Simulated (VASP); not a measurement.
# PbS: charges calculation

PbS (R3m, 2 atoms in the cell), computed with Kohn-Sham DFT of a periodic cell, PBE, VASP PAW PBE potentials, recommended, no spin polarisation (VASP 6.6.1).

The structure derives from a Materials Project entry.

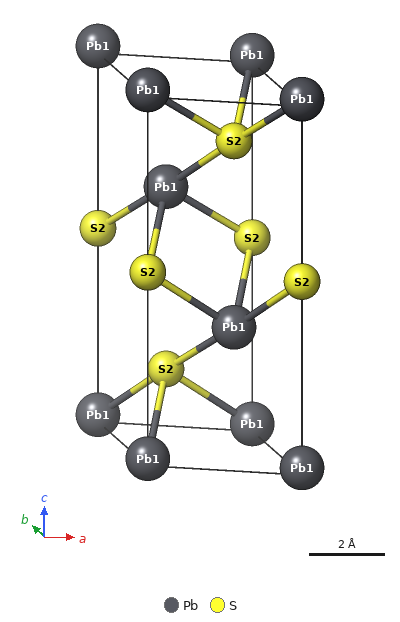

The structure as given in the input (ball-and-stick view of the cell 3 times as large as that of the calculation, set on its symmetry axes, seen slightly off an axis; atoms are numbered from 1 in the order of the input).

INCAR:
```
SYSTEM = PbS
ALGO = Fast
EDIFF = 1E-6
ENCUT = 520
GGA = PE
ISIF = 2
ISMEAR = 0
LASPH = .TRUE.
LCHARG = .TRUE.
LELF = .TRUE.
LORBIT = 11
LREAL = .FALSE.
LVHAR = .TRUE.
LWAVE = .FALSE.
NELM = 80
PREC = Accurate
SIGMA = 0.02
```

KPOINTS:
```
k-points
0
G
  8 8 8
  0 0 0
```

POSCAR:
```
PbS
1.0
    2.1126617058      1.2197458045      3.4519162518
   -2.1126617058      1.2197458045      3.4519162518
    0.0000000000     -2.4394916091      3.4519162518
Pb S
1 1
Direct
    0.9805657800      0.9805657800      0.9805657800
    0.4750355500      0.4750355500      0.4750355500
```

Hardware: 1 thread of Intel Xeon @ 2.50GHz (Skylake/Cascade Lake), 96 GiB of memory available, shared host.

Command:
```bash
cat potpaw_PBE.64/Pb_d/POTCAR potpaw_PBE.64/S/POTCAR > POTCAR
mpirun -np 1 vasp_std > vasp.out
```

OSZICAR:
```
N       E                     dE             d eps       ncg     rms          rms(c)
DAV:   1     0.155358284049E+03    0.15536E+03   -0.95238E+03  1820   0.154E+03
DAV:   2     0.424577456457E+01   -0.15111E+03   -0.14747E+03  1940   0.357E+02
DAV:   3    -0.891189427659E+01   -0.13158E+02   -0.12940E+02  2386   0.105E+02
DAV:   4    -0.925625222652E+01   -0.34436E+00   -0.34415E+00  2030   0.198E+01
DAV:   5    -0.926870235742E+01   -0.12450E-01   -0.12450E-01  2600   0.381E+00    0.449E+00
RMM:   6    -0.876051449920E+01    0.50819E+00   -0.77224E-01  2033   0.543E+00    0.296E+00
RMM:   7    -0.876551156575E+01   -0.49971E-02   -0.24105E-01  2612   0.350E+00    0.186E+00
RMM:   8    -0.877223673124E+01   -0.67252E-02   -0.36558E-02  1939   0.195E+00    0.487E-01
RMM:   9    -0.876657699911E+01    0.56597E-02   -0.10752E-02  2355   0.117E+00    0.135E-01
RMM:  10    -0.876698405715E+01   -0.40706E-03   -0.44882E-03  2806   0.623E-01    0.437E-02
RMM:  11    -0.876708700212E+01   -0.10294E-03   -0.73049E-04  2567   0.227E-01    0.729E-02
RMM:  12    -0.876707989553E+01    0.71066E-05   -0.99035E-05  2752   0.844E-02    0.417E-02
RMM:  13    -0.876708303624E+01   -0.31407E-05   -0.14971E-05  2179   0.331E-02    0.417E-02
RMM:  14    -0.876706297573E+01    0.20061E-04   -0.36950E-05  2255   0.391E-02    0.220E-02
RMM:  15    -0.876706319729E+01   -0.22156E-06   -0.27618E-06  1739   0.142E-02
   1 F= -.87670632E+01 E0= -.87670632E+01  d E =-.284253E-18
```

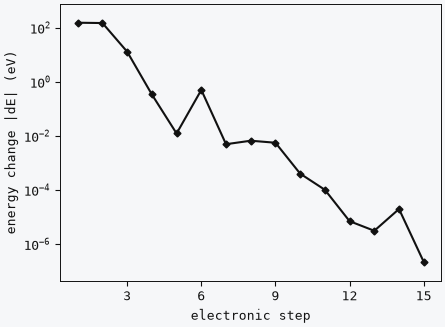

Convergence of the self-consistent field: energy change |dE| against the electronic step. It takes 15 electronic steps. The density is held fixed in the first few steps, and dE rises again when its update begins.

Parts of OUTCAR:
```
SYSTEM = PbS
   EDIFF = 1E-6
   ENCUT = 520
   GGA = PE
   ISIF = 2
   ISMEAR = 0
   LASPH = .TRUE.
   LORBIT = 11
   LREAL = .FALSE.
   NELM = 80
   PREC = Accurate

 ion  position               nearest neighbor table
   1  0.981  0.981  0.981-   2 2.96   2 2.96   2 2.96   2 3.02   2 3.02   2 3.02
   2  0.475  0.475  0.475-   1 2.96   1 2.96   1 2.96   1 3.02   1 3.02   1 3.02

  LATTYP: Found a trigonal (rhomboedric) cell.
 ALAT       =     4.2269191050
 COS(alpha) =     0.5003774362

  Lattice vectors:

 A1 = (   2.1126617058,   1.2197458045,   3.4519162518)
 A2 = (  -2.1126617058,   1.2197458045,   3.4519162518)
 A3 = (   0.0000000000,  -2.4394916091,   3.4519162518)

Analysis of symmetry for initial positions (statically):
=====================================================================
 Subroutine PRICEL returns:
 Original cell was already a primitive cell.

 Routine SETGRP: Setting up the symmetry group for a
 trigonal (rhombohedral) supercell.

 Subroutine GETGRP returns: Found  6 space group operations
 (whereof  6 operations were pure point group operations)
 out of a pool of 12 trial point group operations.

The static configuration has the point symmetry C_3v.

Analysis of symmetry for dynamics (positions and initial velocities):
=====================================================================
 Subroutine PRICEL returns:
 Original cell was already a primitive cell.

 Routine SETGRP: Setting up the symmetry group for a
 trigonal (rhombohedral) supercell.

 Subroutine GETGRP returns: Found  6 space group operations
 (whereof  6 operations were pure point group operations)
 out of a pool of 12 trial point group operations.

The dynamic configuration has the point symmetry C_3v.

 Subroutine INISYM returns: Found  6 space group operations
 (whereof  6 operations are pure point group operations),
 and found     1 'primitive' translations

----------------------------------------------------------------------------------------

                                     Primitive cell

  volume of cell :      53.3717

  direct lattice vectors                    reciprocal lattice vectors
     2.112661706  1.219745805  3.451916252     0.236668274  0.136640492  0.096564722
    -2.112661706  1.219745805  3.451916252    -0.236668274  0.136640492  0.096564722
     0.000000000 -2.439491609  3.451916252     0.000000000 -0.273280984  0.096564722

  length of vectors
     4.226919105  4.226919105  4.226919105     0.289840028  0.289840028  0.289840028

  position of ions in fractional coordinates (direct lattice)
     0.980565780  0.980565780  0.980565780
     0.475035550  0.475035550  0.475035550

  ion indices of the primitive-cell ions
   primitive index   ion index
                 1           1
                 2           2

----------------------------------------------------------------------------------------

 KPOINTS: k-points

Automatic generation of k-mesh.
 Grid dimensions read from file:
 generate k-points for:    8    8    8

 Generating k-lattice:

  Cartesian coordinates                     Fractional coordinates (reciprocal lattice)
     0.029583534  0.017080061  0.012070590     0.125000000  0.000000000  0.000000000
    -0.029583534  0.017080061  0.012070590     0.000000000  0.125000000  0.000000000
     0.000000000 -0.034160123  0.012070590     0.000000000  0.000000000  0.125000000

  Length of vectors
     0.036230003  0.036230003  0.036230003

  Shift w.r.t. Gamma in fractional coordinates (k-lattice)
     0.000000000  0.000000000  0.000000000

 Subroutine IBZKPT returns following result:
 ===========================================

 Found     65 irreducible k-points:

 Following reciprocal coordinates:
            Coordinates               Weight
  0.000000  0.000000  0.000000      1.000000
  0.125000  0.000000  0.000000      6.000000
  0.250000  0.000000  0.000000      6.000000
  0.375000 -0.000000  0.000000      6.000000
  0.500000  0.000000  0.000000      3.000000
  0.125000  0.125000  0.000000      6.000000
  0.250000  0.125000 -0.000000     12.000000
  0.375000  0.125000 -0.000000     12.000000
  0.500000  0.125000 -0.000000     12.000000
 -0.375000  0.125000  0.000000     12.000000
 -0.250000  0.125000  0.000000     12.000000
 -0.125000  0.125000  0.000000      6.000000
  0.250000  0.250000  0.000000      6.000000
  0.375000  0.250000 -0.000000     12.000000
  0.500000  0.250000 -0.000000     12.000000
 -0.375000  0.250000  0.000000     12.000000
 -0.250000  0.250000  0.000000      6.000000
  0.375000  0.375000 -0.000000      6.000000
  0.500000  0.375000 -0.000000     12.000000
 -0.375000  0.375000  0.000000      6.000000
  0.500000  0.500000  0.000000      3.000000
  0.125000  0.125000  0.125000      2.000000
  0.250000  0.125000  0.125000      6.000000
  0.375000  0.125000  0.125000      6.000000
 [... further k-points ...]
   k-points           NKPTS =     65   k-points in BZ     NKDIM =     65   number of bands    NBANDS=     14
   number of dos      NEDOS =    301   number of ions     NIONS =      2
   total plane-waves  NPLWV =  32768
   dimension x,y,z NGX =    32 NGY =   32 NGZ =   32
   dimension x,y,z NGXF=    64 NGYF=   64 NGZF=   64
   ions per type =               1   1
   NGX,Y,Z   is equivalent  to a cutoff of  12.59, 12.59, 12.59 a.u.
   NGXF,Y,Z  is equivalent  to a cutoff of  25.17, 25.17, 25.17 a.u.
 SYSTEM =  PbS
   PREC   = accura    normal or accurate (medium, high low for compatibility)
   ISTART =      0    job   : 0-new  1-cont  2-samecut
   ICHARG =      2    charge: 1-file 2-atom 10-const
   ISPIN  =      1    spin polarized calculation?
   LNONCOLLINEAR =      F non collinear calculations
   LSORBIT =      F    spin-orbit coupling
   LASPH  =      T    aspherical Exc in radial PAW
   ENCUT  =  520.0 eV  38.22 Ry    6.18 a.u.   7.86  7.86  7.86*2*pi/ulx,y,z
   NELM   =     80;   NELMIN=  2; NELMDL= -5     # of ELM steps
   EDIFF  = 0.1E-05   stopping-criterion for ELM
   LREAL  =      F    real-space projection
   EDIFFG = 0.1E-04   stopping-criterion for IOM
   NSW    =      0    number of steps for IOM
   IBRION =     -1    ionic relax: 0-MD 1-quasi-New 2-CG
   NFREE  =      0    steps in history (QN), initial steepest desc. (CG)
   ISIF   =      2    stress and relaxation
   ISYM   =      2    0-nonsym 1-usesym 2-fastsym
   POTIM  = 0.5000    time-step for ionic-motion
   TEBEG  =    0.0;   TEEND  =   0.0 temperature during run
   PSTRESS=    0.0 pullay stress
   NELECT =      20.0000    total number of electrons
   NUPDOWN=      -1.0000    fix difference up-down
   EMIN   =  10.00;   EMAX   =-10.00  energy-range for DOS
   EFERMI =   0.00;   METHOD = LEGACY
   ISMEAR =     0;   SIGMA  =   0.02  broadening in eV -4-tet -1-fermi 0-gaus
   EFERMI_NEDOS =   21; number of points for ismear=-14 and -15
   IALGO  =     68    algorithm
   IMIX   =      4    mixing-type and parameters
     AMIX     =   0.40;   BMIX     =  1.00
     AMIX_MAG =   1.60;   BMIX_MAG =  1.00
  volume/ion in A,a.u.               =      26.69       180.08
  Fermi-wavevector in a.u.,A,eV,Ry     =   1.180270  2.230386 18.953411  1.393036
  Thomas-Fermi vector in A             =   2.316565
   LORBIT       =     11    0 simple, 1 ext, 2 COOP (PROOUT), +10 PAW based schemes
   GGA     = PE    functional components
   LHFCALC =     F    Hartree Fock is set to
   AEXX    =    0.0000 exact exchange contribution
   IVDW    =     0    specifies the selected vdW correction
   LEPSILON=     F    determine dielectric tensor
   LRPA    =     F    only Hartree local field effects (RPA)
 non-spin polarized calculation
 RMM-DIIS sequential band-by-band and
 Gauss-broadening in eV      SIGMA  =   0.02
  energy-cutoff  :      520.00
  volume of cell :       53.37
 maximum number of plane-waves:      1459
   NGX = 15   NGY = 15   NGZ = 15

 number of electron      20.0000002 magnetization

 Free energy of the ion-electron system (eV)
  ---------------------------------------------------
  ext. energy  EPLUGINS =         0.00000000
  ---------------------------------------------------
  free energy    TOTEN  =        -8.76706320 eV

  energy without entropy =       -8.76706320  energy(sigma->0) =       -8.76706320

 E-fermi :   5.6108     XC(G=0):  -9.5752     alpha+bet :-10.7943

 val. band max:        5.4957867284   @ k =   0.5000   0.0000   0.0000
 cond. band min:       5.9560601067   @ k =   0.5000   0.0000   0.0000
 fundamental gap:      0.4602733783
 Fermi energy:         5.6108177162

 k-point     1 :       0.0000    0.0000    0.0000
  band No.  band energies     occupation
      1     -11.2616      2.00000
      2     -11.2612      2.00000
      3     -11.2612      2.00000
      4     -11.2448      2.00000
      5     -11.2448      2.00000
      6      -7.8729      2.00000
      7      -0.5489      2.00000
      8       3.4624      2.00000
      9       3.4624      2.00000
     10       3.4664      2.00000
     11      10.6379      0.00000
     12      10.6635      0.00000
     13      10.6636      0.00000
     14      12.3376      0.00000

 k-point     2 :       0.1250    0.0000    0.0000
  band No.  band energies     occupation
      1     -11.2606      2.00000
      2     -11.2586      2.00000
      3     -11.2583      2.00000
      4     -11.2456      2.00000
      5     -11.2455      2.00000
      6      -7.7445      2.00000
      7      -0.9666      2.00000
      8       3.5015      2.00000
      9       3.5045      2.00000
     10       3.7724      2.00000
     11       9.4779      0.00000
     12       9.9286      0.00000
     13       9.9303      0.00000
     14      12.2435      0.00000

 k-point     3 :       0.2500    0.0000    0.0000
  band No.  band energies     occupation
      1     -11.2635      2.00000
      2     -11.2629      2.00000
      3     -11.2590      2.00000
      4     -11.2361      2.00000
      5     -11.2358      2.00000
      6      -7.3888      2.00000
      7      -1.8785      2.00000
      8       3.6124      2.00000
      9       3.6156      2.00000
     10       4.3912      2.00000
     11       7.8875      0.00000
     12       8.7621      0.00000
     13       8.7640      0.00000
     14      12.4156      0.00000

 k-point     4 :       0.3750   -0.0000    0.0000
  band No.  band energies     occupation
      1     -11.2724      2.00000
      2     -11.2718      2.00000
      3     -11.2581      2.00000
      4     -11.2221      2.00000
      5     -11.2218      2.00000
      6      -6.9304      2.00000
      7      -2.7827      2.00000
      8       3.7553      2.00000
      9       3.7585      2.00000
     10       5.0113      2.00000
     11       6.6547      0.00000
     12       7.8774      0.00000
     13       7.8820      0.00000
     14      13.2546      0.00000

 k-point     5 :       0.5000    0.0000    0.0000
  band No.  band energies     occupation
      1     -11.2763      2.00000
      2     -11.2756      2.00000
      3     -11.2578      2.00000
      4     -11.2162      2.00000
      5     -11.2158      2.00000
      6      -6.6857      2.00000
      7      -3.1917      2.00000
      8       3.8279      2.00000
      9       3.8309      2.00000
     10       5.4958      2.00000
     11       5.9561      0.00000
     12       7.5446      0.00000
     13       7.5502      0.00000
     14      14.1535      0.00000

 [... the levels of 18 k-points are left out ...]

 k-point    24 :       0.3750    0.1250    0.1250
  band No.  band energies     occupation
      1     -11.2696      2.00000
      2     -11.2636      2.00000
      3     -11.2569      2.00000
      4     -11.2379      2.00000
      5     -11.2280      2.00000
      6      -7.1372      2.00000
      7      -2.2319      2.00000
      8       2.7788      2.00000
      9       3.8892      2.00000
     10       4.9424      2.00000
     11       6.9756      0.00000
     12       8.0246      0.00000
     13       9.4348      0.00000
     14      12.9251      0.00000

 [... further k-points ...]

------------------------ aborting loop because EDIFF is reached ----------------------------------------

  FORCE on cell =-STRESS in cart. coord.  units (eV):
  Direction    XX          YY          ZZ          XY          YZ          ZX
  --------------------------------------------------------------------------------------
  -------------------------------------------------------------------------------------
  Total        0.2865360      0.2865360      0.2914525      0.0000000     -0.0000000      0.0000000
  in kB        8.6015951      8.6015951      8.7491847      0.0000000     -0.0000000      0.0000000
  external PRESSURE =       8.6507916 kB  Pullay stress =       0.0000000 kB

 VOLUME and BASIS-vectors are now :
 -----------------------------------------------------------------------------
  energy-cutoff  :      520.00
  volume of cell :       53.37
      direct lattice vectors                 reciprocal lattice vectors
     2.112661706  1.219745805  3.451916252     0.236668274  0.136640492  0.096564722
    -2.112661706  1.219745805  3.451916252    -0.236668274  0.136640492  0.096564722
     0.000000000 -2.439491609  3.451916252     0.000000000 -0.273280984  0.096564722

 POSITION                                       TOTAL-FORCE (eV/Angst)
 -----------------------------------------------------------------------------------
      0.00000     -0.00000     10.15449         0.000000      0.000000     -0.019140
      0.00000     -0.00000      4.91935         0.000000     -0.000000      0.019140
 -----------------------------------------------------------------------------------
    total drift:                                0.000000     -0.000000     -0.000160

  FREE ENERGIE OF THE ION-ELECTRON SYSTEM (eV)
  ---------------------------------------------------
  free  energy   TOTEN  =        -8.7670631973 eV

  energy  without entropy=       -8.7670631973  energy(sigma->0) =       -8.76706320

 total charge

# of ion       s       p       d       tot
------------------------------------------
    1        1.488   0.494   9.845  11.827
    2        1.349   2.335   0.000   3.685
--------------------------------------------------
tot          2.838   2.829   9.845  15.512
```

CONTCAR:
```
PbS
   1.00000000000000
     2.1126617057999999    1.2197458045000000    3.4519162518000002
    -2.1126617057999999    1.2197458045000000    3.4519162518000002
     0.0000000000000000   -2.4394916091000001    3.4519162518000002
  Pb              S
     1     1
Direct
     0.9805657799999992    0.9805657799999992    0.9805657799999992
     0.4750355500000012    0.4750355500000012    0.4750355500000012

  0.00000000E+00  0.00000000E+00  0.00000000E+00
  0.00000000E+00  0.00000000E+00  0.00000000E+00
```

Key numbers:

| quantity | value |
| --- | --- |
| outcome | converged |
| space group (tolerance 0.01 Å) | R3m (160) |
| electrons treated | 20 |
| free energy | −8.7671 eV |
| Fermi energy of the self-consistent step | 5.611 eV |
| gap on the k-point mesh | 0.46 eV |
| pressure | 0.87 GPa |
| largest force (length of the vector) | 0.019 eV/Å |
| wall time | 55 s |
| peak memory | 0.2 GiB |

Spin–orbit coupling is left out, which matters for Pb.
